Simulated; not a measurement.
**Ti₅Si: single-point calculation**

System: Ti₅Si (6 atoms in the cell).
Method: DFT PBE, scalar-relativistic, plane waves, PAW, no spin polarisation.

The structure derives from a Materials Project entry. It belongs to a series of runs on one base structure; here: all atoms moved at random, sigma 0.25 A a component. Figures and captions count atoms from 1; the log counts them from 0 in places.

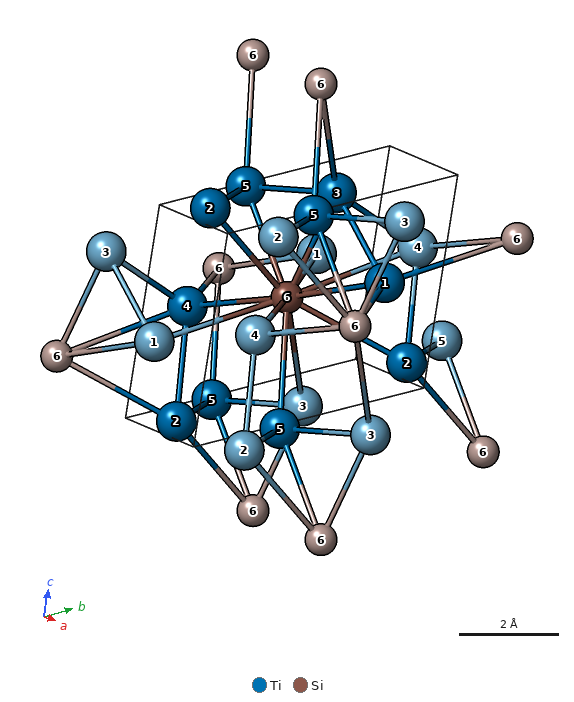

*The input geometry (ball-and-stick view of the cell of the calculation, set on other vectors, seen slightly off an axis; neighbours outside the cell are drawn fainter; atoms are numbered from 1 in the order of the input). An atom can appear more than once, as a periodic image.*

**Input**
```yaml
crystal:
  lattice:
    - [2.5242456746, 1.4573739197, 4.4383588903]
    - [-2.5242456746, 1.4573739197, 4.4383588903]
    - [0.0, -2.9147478395, 4.4383588903]
  atoms:
    - { symbol: Ti, position: [0.1574574688, 0.1704728518, 0.1973611001] }
    - { symbol: Ti, position: [0.6850066022, 0.4066867721, -0.0374882192] }
    - { symbol: Ti, position: [-0.0686440665, 0.6645301933, 0.317516847] }
    - { symbol: Ti, position: [0.8386978956, 0.8106931099, 0.8625526708] }
    - { symbol: Ti, position: [0.3982436397, -0.0430380731, 0.6366972317] }
    - { symbol: Si, position: [0.4892384602, 0.490655146, 0.5233603697] }
basis:
  ecutwfc: 420
kpoints:
  mp_grid: { grid: [12, 12, 12] }
hamiltonian:
  xc: pbe
scf:
  occupations: { method: gaussian, width: 0.15 }
output:
  forces: true
  stress: true
  eigenvalues: true
```

Run on 2 threads of Intel Xeon @ 2.50GHz (Skylake/Cascade Lake), 189 GiB of memory available, shared host.

Launch command:
```bash
dft run input.yaml --threads 2 --pin off --max-ram 5120MiB --backend cpu --events-out ev --progress --plain --runs-dir out
```

**What the program printed**
```
Engine: dft, x86_64-unknown-linux-gnu
Pseudopotentials: kind: paw
Pseudopotential: Ti, paw, valence charge 12, recommended cutoff 420 eV (normal), Ti.paw
Pseudopotential: Si, paw, valence charge 4, recommended cutoff 420 eV (normal), Si.paw
Functional definition: PBE
  parameter kappa = 0.804
  parameter beta = 0.06672455060314922
  exchange = pbe_x(kappa = kappa, mu = beta*pi^2/3)
  correlation = pbe_c(beta = beta)
Crystal: 6 atoms, lattice volume = 97.966 Å³
Basis set: ecut = 420 eV, 1911 PW (Γ), exchange–correlation on 72×72×72 points (8 copies of the dense FFT grid, shifted against one another)
Bands: 39, of which v1, the nominal top of the filled ones, is band 32 counted from 1 (31 counted from 0)
Symmetry: 1 space group operations
Space group: P1 (ITA 1), of the structure as read, at distance tolerance 4.6e-5 Å
k-points: 868 of 1728 (time reversal used)
Non-local potential: Ti, projectors of the file, l = 0: 3, l = 1: 2, l = 2: 3, l = 3: 1
Non-local potential: Si, projectors of the file, l = 0: 2, l = 1: 2, l = 2: 2
PAW form: soft (Blöchl's): semilocal exchange-correlation on the pseudo side does not see the compensation charge
PAW one-centre angular grid: Ti, 590 points (default); XC on 64 Gauss nodes
PAW one-centre angular grid: Si, 110 points (default); XC on 64 Gauss nodes
Initial density: superposition of atomic densities (neutral atoms: chi_scale 0, normalization atom), corrected by the library's trained network
Initial wavefunctions: pseudopotential atomic-orbital guess
Functional: x = pbe(κ = 0.804, μ = 0.2195149727645171), c = pbe(β = 0.06672455060314922)
SCF iter   1: F=—  HF=-13133.884448 eV  |F-HF|=—  |Δ(HF+E_count)|=         —  Δρ=7.97e-3  dr2=7.54e-2  ethr=1.77e-3  ⟨swp⟩=6.8  Hψ=141296  notcnv=0
preconditioner: auto → Kerker (q_TF=auto, 2.541 Å⁻¹)  [metal: Δε(μ)=0.001 eV  Ē_g=3.268 eV  σ=0.150 eV  W_gap=0.00  n_scr=26 (ndim 8)  ℏωp=18.4 eV  f_vac=0.000  D(μ)=7.68/eV (n_scr^D=76)]
SCF iter   2: F=—  HF=-13133.881531 eV  |F-HF|=—  |Δ(HF+E_count)|=   2.92e-3  Δρ=4.25e-3  dr2=2.01e-2  ethr=1.18e-4  ⟨swp⟩=1.2  Hψ=40983  notcnv=0
SCF iter   3: F=—  HF=-13133.879415 eV  |F-HF|=—  |Δ(HF+E_count)|=   2.12e-3  Δρ=1.19e-3  dr2=1.54e-3  ethr=3.14e-5  ⟨swp⟩=2.0  Hψ=41538  notcnv=0
SCF iter   4: F=—  HF=-13133.879227 eV  |F-HF|=—  |Δ(HF+E_count)|=   1.88e-4  Δρ=3.82e-4  dr2=1.67e-4  ethr=2.41e-6  ⟨swp⟩=2.0  Hψ=41387  notcnv=0
SCF iter   5: F=—  HF=-13133.879209 eV  |F-HF|=—  |Δ(HF+E_count)|=   1.76e-5  Δρ=7.53e-5  dr2=6.46e-6  ethr=2.61e-7  ⟨swp⟩=2.0  Hψ=42811  notcnv=0
SCF iter   6: F=—  HF=-13133.879209 eV  |F-HF|=—  |Δ(HF+E_count)|=   5.02e-7  Δρ=2.56e-5  dr2=6.27e-7  ethr=1.01e-8  ⟨swp⟩=2.7  Hψ=63665  notcnv=0
SCF iter   7: F=-13133.879209 eV  HF=-13133.879209 eV  |F-HF|=1.93e-8  |Δ(HF+E_count)|=   6.18e-8  Δρ=6.27e-6  dr2=4.38e-8  ethr=1.56e-10  ⟨swp⟩=7.1  Hψ=128064  notcnv=0
SCF 1 converged in 7 iterations: F = -13133.879209 eV  dr2 = 4.38e-8
  greatest PAW one-centre occupation: 0.999 electrons in one spin orbital (limit 2), on the Ti atom at site 0 (counted from 0), in its partial waves of l = 0
SCF converged after 7 iterations
Free energy (F): -13133.879209 eV
Harris-Foulkes:  -13133.879209 eV  (|F-HF|=1.93e-8)
Internal energy: -13133.791458 eV  (E = F + TS)
E sigma→0 (E₀):  -13133.835334 eV
Entropy (-TS):   -0.087751 eV (-14.625 meV/atom)
Fermi energy:    13.292299 eV
--- Per-component energies (eV) ---
  E_band       = -750.174805
  E_kinetic    = 1416.404738
  E_local      = -4524.206796  (includes V_loc(G=0)·N_el)
  E_nonlocal   = 70.689082
  E_hartree    = 1906.090690
  E_xc         = -546.046028
  E_vxc        = -661.332155  (∫ρ·V_xc dr)
  E_paw        = -5755.035405  (= ΣΔE_a)
  E_vpaw       = -863.909345  (= ΣTr[D̂ρ^β])
  E_aug_tail   = 0.000621  (compensation charges beyond the density's cutoff)
  E_ewald      = -5701.688360
  E_smearing   = -0.087751  (= −TS)
  E_closure    = 0.000000  (closes the sum)
  Σ components = -13133.879209   (vs F -13133.879209, Δ=0.00e0)
--- Forces (eV/Å), atoms counted from 1 ---
  atom   1  Ti     1.23346881     0.24688679    -1.07426909
  atom   2  Ti     1.09546287    -2.04687283    -1.97225115
  atom   3  Ti     1.22201805     0.74586938     3.51069138
  atom   4  Ti    -0.90507738     1.56126800     0.30807929
  atom   5  Ti    -2.31254900     0.36022880     0.50575704
  atom   6  Si    -0.33333999    -0.86737370    -1.27803021
  max |Σ_I F_I| component: 2.27e-5 eV/Å
--- Stress (GPa, compression-positive) ---
        1.833399      -0.701973       0.569412
       -0.701973       3.580887      -0.909362
        0.569412      -0.909361       8.815368
  P = ⅓ Tr σ = 4.7432 GPa (47.432 kbar)
--- Band table (eV; the first three rows and the last of 868) ---
  k-point 0: bands = ["-43.3524", "-43.2039", "-43.0470", "-43.0130", "-42.8740", "-20.1415", "-19.9288", "-19.8137", "-19.7851", "-19.6682", "-19.6095", "-19.5528", "-19.4487", "-19.3686", "-19.1942", "-19.1367", "-19.0537", "-18.9203", "-18.8801", "-18.7674", "4.4091", "9.6898", "10.2901", "10.4479", "11.2056", "11.7707", "11.8667", "12.1513", "12.1808", "12.7618", "13.1710", "13.3650", "13.4747", "13.6237", "13.9321", "14.1186", "14.3573", "14.7825", "14.8564"]
  k-point 1: bands = ["-43.3507", "-43.2035", "-43.0499", "-43.0132", "-42.8730", "-20.1357", "-19.9292", "-19.8272", "-19.7707", "-19.6800", "-19.6012", "-19.5461", "-19.4461", "-19.3667", "-19.1983", "-19.1374", "-19.0571", "-18.9242", "-18.8835", "-18.7668", "4.4552", "9.6114", "10.2746", "10.4869", "11.1559", "11.6876", "11.9166", "12.1267", "12.2896", "12.7106", "13.1176", "13.3434", "13.5403", "13.5708", "13.9299", "14.1585", "14.3966", "14.8011", "14.8890"]
  k-point 2: bands = ["-43.3462", "-43.2022", "-43.0579", "-43.0135", "-42.8706", "-20.1190", "-19.9314", "-19.8461", "-19.7512", "-19.6978", "-19.5889", "-19.5295", "-19.4390", "-19.3626", "-19.2075", "-19.1400", "-19.0674", "-18.9357", "-18.8913", "-18.7653", "4.5865", "9.3847", "10.3261", "10.5391", "11.0573", "11.5177", "11.9197", "12.1880", "12.4291", "12.6539", "12.9359", "13.2660", "13.5352", "13.7046", "13.9224", "14.1968", "14.4062", "14.8777", "14.9728"]
  k-point 867: bands = ["-43.3270", "-43.1917", "-43.1031", "-43.0046", "-42.8651", "-19.9663", "-19.9250", "-19.8426", "-19.7850", "-19.6533", "-19.6055", "-19.4904", "-19.4538", "-19.3164", "-19.2473", "-19.1991", "-19.1142", "-19.0174", "-18.8955", "-18.7804", "5.2176", "8.4889", "10.0191", "10.2139", "11.4450", "11.6534", "11.8244", "12.0875", "12.2578", "12.4911", "12.8422", "13.3346", "13.4430", "13.6989", "13.8492", "14.3255", "14.4517", "14.8141", "14.9634"]
```

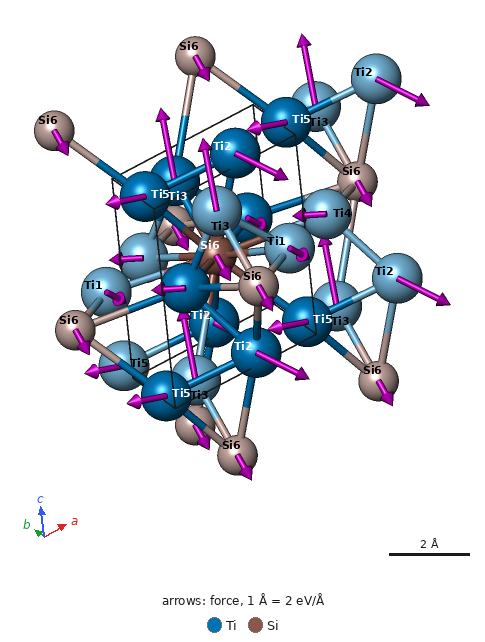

*Forces on the atoms as pink arrows (ball-and-stick view of the cell of the calculation, set on other vectors, seen slightly off an axis; neighbours outside the cell are drawn fainter; atoms are numbered from 1 in the order of the input).*

The largest act on Ti3 (3.79 eV/Å); Ti2 (3.05 eV/Å); Ti5 (2.39 eV/Å); Ti4 (1.83 eV/Å), among others. The geometry is not a stationary point of this energy.

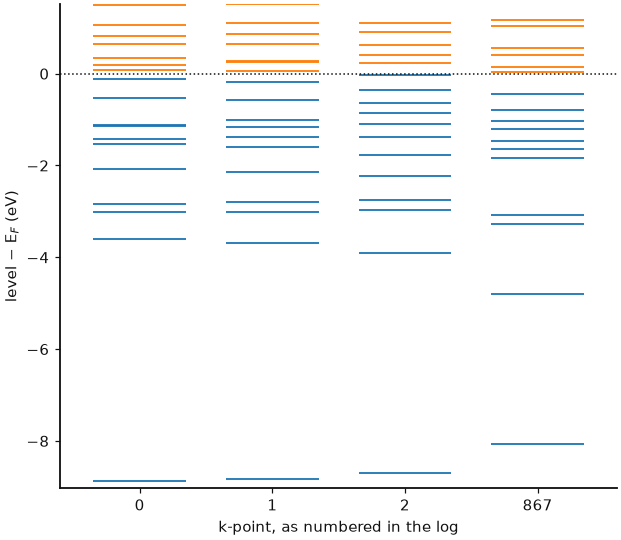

*Kohn–Sham levels near the Fermi level (dotted) at the few k-points that the log prints; levels within 0.02 eV of each other stand side by side.*

The system is metallic on the full mesh.

**Summary**

```json
{"quantity": "outcome", "value": "converged"}
{"quantity": "space group (tolerance 0.01 Å)", "value": "P1 (1)"}
{"quantity": "electrons treated", "value": "64"}
{"quantity": "free energy", "value": "−13133.8792 eV"}
{"quantity": "Fermi energy", "value": "13.292 eV"}
{"quantity": "gap on the k-point mesh", "value": "none (metallic)"}
{"quantity": "pressure", "value": "4.74 GPa"}
{"quantity": "largest force (length of the vector)", "value": "3.791 eV/Å"}
{"quantity": "wall time", "value": "4.5 min (CPU time 8.8 min)"}
{"quantity": "peak memory", "value": "2.3 GiB"}
```
